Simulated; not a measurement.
# C₂H₄N₂Si: single points with varied inputs, part 2 of 2

Gaussian basis; the settings change from run to run. Earlier steps stand in the parts before.

**7. B2GP-PLYP/aug-pcseg-2**

Set apart from the defaults: coordinates scaled by 1.05.

in.yaml reads:

```yaml
crystal:
  periodic: [false, false, false]
  atoms:
    - {symbol: N, position_ang: [-0.440663, 0.906904, 2.118896]}
    - {symbol: C, position_ang: [-0.340258, 0.889602, 0.789117]}
    - {symbol: Si, position_ang: [0.095373, -0.809095, -0.079191]}
    - {symbol: C, position_ang: [0.796167, -0.851475, -1.815448]}
    - {symbol: N, position_ang: [-0.523839, -1.053418, -1.849208]}
    - {symbol: H, position_ang: [-0.678820, 1.885482, 2.489332]}
    - {symbol: H, position_ang: [-0.494267, 1.825489, 0.130070]}
    - {symbol: H, position_ang: [0.131664, -2.023408, 0.878431]}
    - {symbol: H, position_ang: [1.547673, -0.818590, -2.679955]}
basis:
  gaussian: {orbitals: aug-pcseg-2}
hamiltonian: {xc: {name: B2GP-PLYP}}
output: {forces: true}
```

Launch:

```sh
$ dft run in.yaml --threads 2 --pin off --events-out ev --progress --plain --max-ram 4352MiB
```

Standard output:

```text
Functional definition: B2GP-PLYP
  name "B2GP-PLYP"
  cite "Karton, Tarnopolsky, Lamère, Schatz & Martin, J. Phys. Chem. A 112, 12868 (2008) doi:10.1021/jp801805p"
  cite "Becke, Phys. Rev. A 38, 3098 (1988) doi:10.1103/PhysRevA.38.3098"
  cite "Lee, Yang & Parr, Phys. Rev. B 37, 785 (1988) doi:10.1103/PhysRevB.37.785"
  parameter a = 0.65
  parameter c = 0.36
  exchange = (1 - a)*b88_x + a*exact_x
  correlation = (1 - c)*lyp_c + c*(mp2_os + mp2_ss)
2024 factors; integrals over basis functions are off by at most 1.0e-3 eV
mean field evaluation 1: about -12970.8270 eV, gradient 5.0e1 eV
mean field evaluation 2: about -12971.0060 eV, gradient 5.0e1 eV
mean field evaluation 4: about -12976.4636 eV, gradient 8.7e0 eV
mean field evaluation 8: about -12976.6548 eV, gradient 9.9e-1 eV
mean field evaluation 16: about -12976.6575 eV, gradient 5.1e-4 eV
mean field -12976.65754155 eV, -476.8833687574 hartree, gradient 4.3e-6 eV, S^2 0.000000; 0 other end points of the search recorded, 0 dependent functions left out
9 core orbitals not correlated: weight in the atoms' cores, before any rotation towards them, 1.000 or more for the frozen orbitals, at most 0.000 for the correlated occupied ones
reference -12976.65769275 eV, -476.8833743140 hartree; 13, 13 occupied and 304, 304 virtual orbitals, 2024 factors
second order -26.76462250 eV of doubles, -0.00000000 eV of singles
the calculation of the forces begins
Total energy: -12986.29295685 eV, -477.2374637387 hartree
Atom 0 at    -0.440663     0.906904     2.118896 Å, force    -0.105280     1.390684    -2.644801 eV/Å
Atom 1 at    -0.340258     0.889602     0.789117 Å, force    -0.194807     0.398203     1.682768 eV/Å
Atom 2 at     0.095373    -0.809095    -0.079191 Å, force    -0.015456     0.024656    -1.089439 eV/Å
Atom 3 at     0.796167    -0.851475    -1.815448 Å, force    -2.161716    -0.291281     0.332254 eV/Å
Atom 4 at    -0.523839    -1.053418    -1.849208 Å, force     3.079266     0.575222     1.093329 eV/Å
Atom 5 at    -0.678820     1.885482     2.489332 Å, force     0.423897    -1.691361    -0.887786 eV/Å
Atom 6 at    -0.494267     1.825489     0.130070 Å, force     0.237191    -1.457702     1.050056 eV/Å
Atom 7 at     0.131664    -2.023408     0.878431 Å, force    -0.032672     1.109278    -0.866939 eV/Å
Atom 8 at     1.547673    -0.818590    -2.679955 Å, force    -1.230423    -0.057699     1.330557 eV/Å
Dipole moment:     0.276474     0.353023     0.011375 e Å
```

Wall time 61 s (2 threads of Arm Neoverse V1, shared host); peak memory 1.4 GiB.

Largest force 3.318 eV/Å, dipole 2.15 D.

**8. wB97/def2-TZVPP**

Set apart from the defaults: unrestricted orbitals.

in.yaml reads:

```yaml
crystal:
  periodic: [false, false, false]
  atoms:
    - {symbol: N, position_ang: [-0.419679, 0.863718, 2.017996]}
    - {symbol: C, position_ang: [-0.324055, 0.847240, 0.751540]}
    - {symbol: Si, position_ang: [0.090831, -0.770567, -0.075420]}
    - {symbol: C, position_ang: [0.758254, -0.810928, -1.728998]}
    - {symbol: N, position_ang: [-0.498895, -1.003255, -1.761151]}
    - {symbol: H, position_ang: [-0.646496, 1.795697, 2.370793]}
    - {symbol: H, position_ang: [-0.470730, 1.738561, 0.123876]}
    - {symbol: H, position_ang: [0.125395, -1.927055, 0.836601]}
    - {symbol: H, position_ang: [1.473975, -0.779610, -2.552338]}
basis:
  gaussian: {orbitals: def2-TZVPP}
magnetization: {spin_polarized: true, initial_magnetization: 0}
hamiltonian: {xc: {name: wB97}}
output: {forces: true}
```

The command is unchanged.

Standard output:

```text
Functional definition: wB97
  name "wB97"
  cite "Chai & Head-Gordon, J. Chem. Phys. 128, 084106 (2008) doi:10.1063/1.2834918"
  cite "Becke, J. Chem. Phys. 107, 8554 (1997) doi:10.1063/1.475007"
  parameter omega = 0.4/bohr
  parameter cx1 = 1.13116
  parameter cx2 = -2.74915
  parameter cx3 = 12.0900
  parameter cx4 = -5.71642
  parameter css1 = -2.55352
  parameter css2 = 11.8926
  parameter css3 = -26.9452
  parameter css4 = 17.0927
  parameter cos1 = 3.99051
  parameter cos2 = -17.0066
  parameter cos3 = 1.07292
  parameter cos4 = 8.88211
  # The coefficients of nought are those of the uniform gas.
  exchange = spin_sum(e_x_unif_sr(omega)*poly(b97_u_x, 1, cx1, cx2, cx3, cx4)) + exact_x_lr(omega)
  correlation = spin_sum(e_c_pw_same_spin*poly(b97_u_same, 1, css1, css2, css3, css4))
      + integral(e_c_pw_opposite_spin*poly(b97_u_opposite, 1, cos1, cos2, cos3, cos4))
1194 factors; their error is unknown
367 factors; integrals over basis functions are off by at most 2.1e-5 eV
mean field evaluation 1: about -12989.8075 eV, gradient 3.6e1 eV
mean field evaluation 2: about -12990.1371 eV, gradient 3.6e1 eV
mean field evaluation 4: about -12995.2859 eV, gradient 1.7e0 eV
mean field evaluation 8: about -12995.3054 eV, gradient 6.9e-2 eV
mean field evaluation 16: about -12995.2725 eV, gradient 9.5e-4 eV
mean field -12995.27253684 eV, -477.5674572168 hartree, gradient 2.1e-5 eV, S^2 0.000000; 0 other end points of the search recorded, 0 dependent functions left out
the calculation of the forces begins
reference -12995.27252626 eV, -477.5674568279 hartree; 22, 22 occupied and 200, 200 virtual orbitals, 1194 factors
Total energy: -12995.27252626 eV, -477.5674568279 hartree
Atom 0 at    -0.419679     0.863718     2.017996 Å, force    -0.025515     0.091453     0.105295 eV/Å
Atom 1 at    -0.324055     0.847240     0.751540 Å, force    -0.001362     0.057513    -0.094076 eV/Å
Atom 2 at     0.090831    -0.770567    -0.075420 Å, force     0.032395    -0.241617    -0.571129 eV/Å
Atom 3 at     0.758254    -0.810928    -1.728998 Å, force     0.398328     0.089193     0.317746 eV/Å
Atom 4 at    -0.498895    -1.003255    -1.761151 Å, force    -0.356524    -0.025226     0.223381 eV/Å
Atom 5 at    -0.646496     1.795697     2.370793 Å, force     0.015628    -0.067670    -0.037504 eV/Å
Atom 6 at    -0.470730     1.738561     0.123876 Å, force    -0.010380     0.010561     0.077498 eV/Å
Atom 7 at     0.125395    -1.927055     0.836601 Å, force    -0.002062     0.093879    -0.019851 eV/Å
Atom 8 at     1.473975    -0.779610    -2.552338 Å, force    -0.050507    -0.008086    -0.001360 eV/Å
Dipole moment:     0.266708     0.390707     0.032687 e Å
```

It took 18 s on 2 threads of Arm Neoverse V1, shared host; peak memory 0.51 GiB.

Largest force 0.621 eV/Å, dipole 2.28 D, ⟨S²⟩ 0.000.

**9. PBE0/cc-pVTZ**

Options: charge +1, multiplicity 2, restricted open-shell orbitals, coordinates scaled by 0.96, density fitting with cc-pVTZ-jkfit, D3(BJ) with three-body dispersion.

in.yaml reads:

```yaml
crystal:
  periodic: [false, false, false]
  atoms:
    - {symbol: N, position_ang: [-0.402891, 0.829170, 1.937276]}
    - {symbol: C, position_ang: [-0.311093, 0.813351, 0.721478]}
    - {symbol: Si, position_ang: [0.087198, -0.739744, -0.072403]}
    - {symbol: C, position_ang: [0.727924, -0.778491, -1.659838]}
    - {symbol: N, position_ang: [-0.478939, -0.963125, -1.690705]}
    - {symbol: H, position_ang: [-0.620636, 1.723869, 2.275961]}
    - {symbol: H, position_ang: [-0.451901, 1.669019, 0.118921]}
    - {symbol: H, position_ang: [0.120379, -1.849973, 0.803137]}
    - {symbol: H, position_ang: [1.415016, -0.748425, -2.450245]}
basis:
  gaussian: {orbitals: cc-pVTZ, fitting: {mean_field: cc-pVTZ-jkfit}}
total_charge: 1
magnetization: {spin_polarized: false, initial_magnetization: 1}
hamiltonian: {xc: {name: PBE0}, dispersion: d3bjatm}
```

Launched as before.

Standard output:

```text
Functional definition: PBE0
  name "PBE0"
  cite "Adamo & Barone, J. Chem. Phys. 110, 6158 (1999) doi:10.1063/1.478522"
  cite "Perdew, Burke & Ernzerhof, Phys. Rev. Lett. 77, 3865 (1996) doi:10.1103/PhysRevLett.77.3865"
  parent pbe
  parameter a = 0.25
  parameter kappa = 0.804
  parameter beta = 0.06672455060314922
  exchange = (1 - a)*pbe_x(kappa = kappa, mu = beta*pi^2/3) + a*exact_x
  correlation = pbe_c(beta = beta)
557 factors; integrals over basis functions are off by at most 7.2e-1 eV
mean field evaluation 1: about -12965.8521 eV, gradient 7.5e1 eV
mean field evaluation 2: about -12965.8530 eV, gradient 7.5e1 eV
mean field evaluation 4: about -12971.4481 eV, gradient 4.8e1 eV
mean field evaluation 8: about -12977.5239 eV, gradient 4.1e0 eV
mean field evaluation 16: about -12977.5815 eV, gradient 1.0e-2 eV
mean field evaluation 32: about -12977.5237 eV, gradient 2.2e0 eV
mean field -12977.58150322 eV, -476.9173237226 hartree, gradient 4.0e-6 eV, S^2 0.750000; 5 other end points of the search recorded, 0 dependent functions left out
reference -12977.58152961 eV, -476.9173246924 hartree; 22, 21 occupied and 188, 189 virtual orbitals, 557 factors
Total energy: -12977.75668945 eV, -476.9237616977 hartree
```

Wall time 16 s (2 threads of Arm Neoverse V1, shared host); peak memory 0.49 GiB.

**10. MP2/def2-SVPD**

Set apart from the defaults: charge +1, multiplicity 2, coordinates scaled by 1.05, finite nuclei, relativity set to none, correlated electrons set to all, high accuracy.

in.yaml reads:

```yaml
crystal:
  periodic: [false, false, false]
  atoms:
    - {symbol: N, position_ang: [-0.440663, 0.906904, 2.118896]}
    - {symbol: C, position_ang: [-0.340258, 0.889602, 0.789117]}
    - {symbol: Si, position_ang: [0.095373, -0.809095, -0.079191]}
    - {symbol: C, position_ang: [0.796167, -0.851475, -1.815448]}
    - {symbol: N, position_ang: [-0.523839, -1.053418, -1.849208]}
    - {symbol: H, position_ang: [-0.678820, 1.885482, 2.489332]}
    - {symbol: H, position_ang: [-0.494267, 1.825489, 0.130070]}
    - {symbol: H, position_ang: [0.131664, -2.023408, 0.878431]}
    - {symbol: H, position_ang: [1.547673, -0.818590, -2.679955]}
basis:
  gaussian: {orbitals: def2-SVPD, nuclear_model: gaussian}
total_charge: 1
magnetization: {spin_polarized: true, initial_magnetization: 1}
hamiltonian: {xc: {name: HF}, pseudopotentials: {relativity: none}}
correlation: {method: mp2, electrons: all}
accuracy: high
```

The command is unchanged.

Standard output:

```text
Functional definition: HF
  name "HF"
  cite "Fock, Z. Phys. 61, 126 (1930) doi:10.1007/BF01340294"
  parent pbe
  exchange = exact_x
  correlation = 0
2811 factors; integrals over basis functions are off by at most 3.9e-9 eV
mean field evaluation 1: about -12927.0453 eV, gradient 3.1e1 eV
mean field evaluation 2: about -12927.0528 eV, gradient 3.1e1 eV
mean field evaluation 4: about -12932.3442 eV, gradient 4.1e0 eV
mean field evaluation 8: about -12932.6615 eV, gradient 6.9e-1 eV
mean field evaluation 16: about -12932.8990 eV, gradient 3.0e-1 eV
mean field evaluation 32: about -12932.5626 eV, gradient 2.8e0 eV
mean field evaluation 64: about -12930.9752 eV, gradient 3.3e0 eV
mean field -12932.90348416 eV, -475.2754368059 hartree, gradient 2.7e-8 eV, S^2 1.316274; 4 other end points of the search recorded, 0 dependent functions left out
reference -12932.90348416 eV, -475.2754368059 hartree; 22, 21 occupied and 114, 115 virtual orbitals, 2811 factors
second order -17.78247393 eV of doubles, -0.00000000 eV of singles
Total energy: -12950.68595808 eV, -475.9289306693 hartree
```

It took 21 s on 2 threads of Arm Neoverse V1, shared host; peak memory 0.62 GiB.

⟨S²⟩ 1.316. The spin excess of 0.57 shows a contaminated determinant.

**11. All runs side by side**

```
                level  charge  multiplicity               geometry  functions  energy (eV)   time
          B97/cc-pVTZ       0             1                relaxed        210   -12993.598  6.5 s
         BLYP/pcseg-2       0             1                relaxed        210   -12995.806  2.6 s
  LC-wPBE/def2-mTZVPP       0             1                relaxed        133   -12989.826  7.5 s
         B3LYP5/6-31G       0             1                relaxed         57   -12986.382  1.4 s
  PBE0-DH/aug-pcseg-2       0             1  relaxed, point charge        326   -12986.712   54 s
B2GP-PLYP/aug-pcseg-2       0             1                 scaled        326   -12986.293   61 s
      wB97/def2-TZVPP       0             1                relaxed        222   -12995.273   18 s
         PBE0/cc-pVTZ       1             2                 scaled        210   -12977.757   16 s
        MP2/def2-SVPD       1             2                 scaled        136   -12950.686   21 s
```

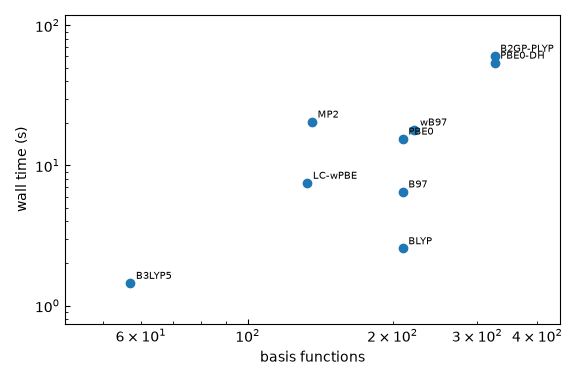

Wall time against the number of basis functions (shared host).

**12. Outcome**

This closing draws on all 2 parts.

| quantity | value |
| --- | --- |
| runs | 9 |
| quickest | B3LYP5/6-31G, 1.4 s |
| slowest | B2GP-PLYP/aug-pcseg-2, 61 s |
| spread of total energies, same state and geometry | 9.4 eV |
| dipole, same state and geometry | 2.08 to 2.42 D |

What this shows: Run time spans a factor of 42, from B3LYP5/6-31G to B2GP-PLYP/aug-pcseg-2. The jobs differ in tasks and options as well as level. Total energies at one charge and spin differ by 9 eV between levels, so only differences within one level mean anything. At the PBE0-D4/def2-TZVP geometry and in the same state, runs without warnings or point charges leave forces up to 3.23 eV/Å (B3LYP5/6-31G), against 3.3 eV/Å where the atoms were moved. At that geometry and state the dipole changes by 16 % between the lowest and highest value.
